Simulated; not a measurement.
**SiF3 radical: trial inputs and their diagnosis**

Aim: try 3 inputs for SiF3 radical as typed, read how each ends, and find what has to change.

Computed with an electronic-structure code, Gaussian basis. Level: the settings change from run to run.

**1. The relaxed structure**

An earlier PBE0-D4 in a triple-zeta def2 set relaxation fixed the geometry.

SMILES `F[Si](F)F`, 4 atoms, charge 0, spin multiplicity 2.

Atoms are counted from 1 here; the program's logs count them from 0.

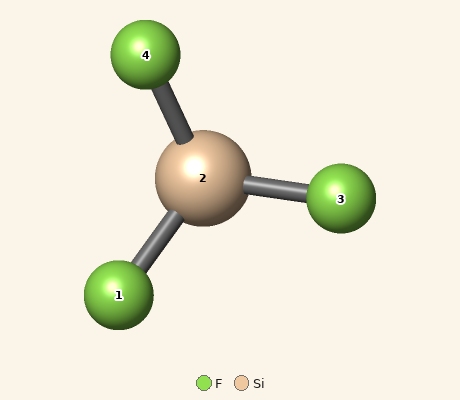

The geometry (fluorine green, silicon light orange); atoms are numbered from 1 in the order of the file.

**2. Attempt 1**

in.yaml

```yaml
crystal:
  periodic: [false, false, false]
  atoms:
    - {symbol: Xx, position_ang: [0.803395, -0.476369, 1.203699]}
    - {symbol: Si, position_ang: [-0.258792, 0.199912, 0.266406]}
    - {symbol: F, position_ang: [-1.000509, -0.925502, -0.700305]}
    - {symbol: F, position_ang: [0.525971, 1.172051, -0.763258]}
basis:
  gaussian: {orbitals: def2-mTZVP}
magnetization: {spin_polarized: true, initial_magnetization: 1}
hamiltonian: {xc: {name: CAM-B3LYP}, dispersion: d3bj}
scf: {lower_state_search: full}
```

On the command line:

```bash
$ dft run in.yaml --threads 4 --pin off --events-out ev --progress --plain --max-ram 10444MiB
```

Output:

```text
Error: YAML parse error: error: line 4 column 16: `Xx` is not an element symbol (H … Og, case-exact)
 --> <input>:4:16
  |
2 |   periodic: [false, false, false]
3 |   atoms:
4 |     - {symbol: Xx, position_ang: [0.803395, -0.476369, 1.203699]}
  |                ^ `Xx` is not an element symbol (H … Og, case-exact)
5 |     - {symbol: Si, position_ang: [-0.258792, 0.199912, 0.266406]}
6 |     - {symbol: F, position_ang: [-1.000509, -0.925502, -0.700305]}
  |
```

It took 0.05 s on 4 threads of Arm Neoverse V1, shared host.

What is wrong: Refused before any calculation. An element symbol is wrong. Its coordinates are also moved off the relaxed structure. To mend it, correct the symbol.

**3. Attempt 2**

in.yaml

```yaml
crystal:
  periodic: [false, false, false]
  atoms:
    - {symbol: F, position_ang: [0.549453, -0.354888, 0.690991]}
    - {symbol: Si, position_ang: [-0.169736, 0.127855, 0.164048]}
    - {symbol: F, position_ang: [-0.695995, -0.535370, -0.451080]}
    - {symbol: F, position_ang: [0.295343, 0.830322, -0.519124]}
basis:
  gaussian: {orbitals: "6-31G*"}
magnetization: {spin_polarized: true, initial_magnetization: 1}
hamiltonian: {xc: {name: RPBE}}
accuracy: high
output: {forces: true}
```

Launched as before.

Output, shortened:

```text
Functional definition: RPBE
  name "RPBE"
  cite "Hammer, Hansen & Nørskov, Phys. Rev. B 59, 7413 (1999) doi:10.1103/PhysRevB.59.7413"
  cite "Perdew, Burke & Ernzerhof, Phys. Rev. Lett. 77, 3865 (1996) doi:10.1103/PhysRevLett.77.3865"
[...]
1313 factors; integrals over basis functions are off by at most 2.9e-9 eV
[...]
mean field -15967.37205722 eV, -586.7901000295 hartree, gradient 4.9e-8 eV, S^2 0.750628; 0 other end points of the search recorded, 0 dependent functions left out
[...]
reference -15967.37206018 eV, -586.7901001381 hartree; 21, 20 occupied and 43, 44 virtual orbitals, 1313 factors
Total energy: -15967.37206018 eV, -586.7901001381 hartree
Atom 0 at     0.549453    -0.354888     0.690991 Å, force   105.749157   -71.044022    82.003505 eV/Å
Atom 1 at    -0.169736     0.127855     0.164048 Å, force   -81.569388    81.228997    52.872685 eV/Å
Atom 2 at    -0.695995    -0.535370    -0.451080 Å, force   -67.585613   -80.796735   -72.019824 eV/Å
Atom 3 at     0.295343     0.830322    -0.519124 Å, force    43.405845    70.611760   -62.856366 eV/Å
Dipole moment:     0.156909    -0.143752    -0.115059 e Å
```

Run time: 1.8 s. Hardware: 4 threads of Arm Neoverse V1, shared host.

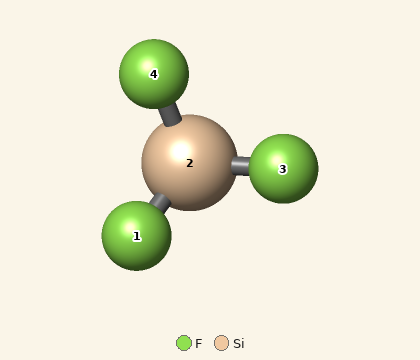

The geometry of this input.

**Diagnosis.** It ended without an error, which proves nothing about the input. The geometry is squeezed well below its size. The shortest distance is 1.01 Å (F1–Si2), against 1.58 Å in the relaxed molecule. Its energy is no property of the relaxed molecule. To mend it, use the relaxed coordinates.

**4. Attempt 3**

in.yaml

```yaml
crystal:
  periodic: [false, false, false]
  atoms:
    - {symbol: F, position_ang: [0.784933, -0.506983, 1.151652]}
    - {symbol: Si, position_ang: [-0.282894, 0.213092, 0.234354]}
    - {symbol: F, position_ang: [-0.994278, -0.892283, -0.644400]}
    - {symbol: F, position_ang: [1.084933, -0.206983, 1.151652]}
basis:
  gaussian: {orbitals: 6-31G}
magnetization: {spin_polarized: true, initial_magnetization: 3}
hamiltonian: {xc: {name: HSE06}}
correlation: {method: rpa}
```

Launched as before.

Output, shortened:

```text
Functional definition: HSE06
  name "HSE06"
  cite "Heyd, Scuseria & Ernzerhof, J. Chem. Phys. 118, 8207 (2003) doi:10.1063/1.1564060"
  cite "Krukau, Vydrov, Izmaylov & Scuseria, J. Chem. Phys. 125, 224106 (2006) doi:10.1063/1.2404663"
  cite "Heyd & Scuseria, J. Chem. Phys. 120, 7274 (2004) doi:10.1063/1.1668634"
  cite "Ernzerhof & Perdew, J. Chem. Phys. 109, 3313 (1998) doi:10.1063/1.476928"
  cite "Perdew, Burke & Ernzerhof, Phys. Rev. Lett. 77, 3865 (1996) doi:10.1103/PhysRevLett.77.3865"
  parent pbe
[...]
  # The whole range is PBE's own exchange, as in plane waves. The composition of these papers is wPBEh.
[...]
381 factors; integrals over basis functions are off by at most 1.1e-4 eV
52 factors; integrals over basis functions are off by at most 2.8e-7 eV
[...]
a density is far from that of the atoms, so the factors are made again for it
447 factors; integrals over basis functions are off by at most 7.3e-5 eV
52 factors; integrals over basis functions are off by at most 2.8e-7 eV
[...]
mean field -15610.64554462 eV, -573.6806424893 hartree, gradient 3.3e-6 eV, S^2 3.754613; 1 other end points of the search recorded, 0 dependent functions left out
8 core orbitals not correlated: weight in the atoms' cores, before any rotation towards them, 0.999 or more for the frozen orbitals, at most 0.002 for the correlated occupied ones
reference -15571.84997453 eV, -572.2549315850 hartree; 14, 11 occupied and 18, 21 virtual orbitals, 447 factors
Total energy: -15582.75382449 eV, -572.6556406802 hartree
```

It took 1.9 s on 4 threads of Arm Neoverse V1, shared host.

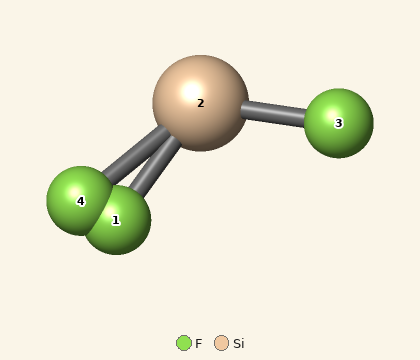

The geometry of this input.

Diagnosis: It ended without an error, which proves nothing about the input. One atom was put on top of another. The shortest distance is 0.42 Å (F1–F4), against 1.58 Å in the relaxed molecule. It also asks for charge 0 and multiplicity 4, another species or state than the molecule above. Its energy is no property of the relaxed molecule. Cure: restore the atom's position, and set charge and spin to those of the species named.

**5. Summary**

```csv
attempt,level,ended,cause,time
1,CAM-B3LYP/def2-mTZVP,refused,an element symbol is wrong,0.05 s
2,RPBE/6-31G*,converged,the geometry is squeezed well below its size,1.8 s
3,RPA/6-31G,converged,one atom was put on top of another,1.9 s
```

1 refused, 2 converged. A refusal costs next to no computing time. The dangerous case is the input that converges on a wrong geometry, charge, spin, basis or grid: often only a look at the input shows it.
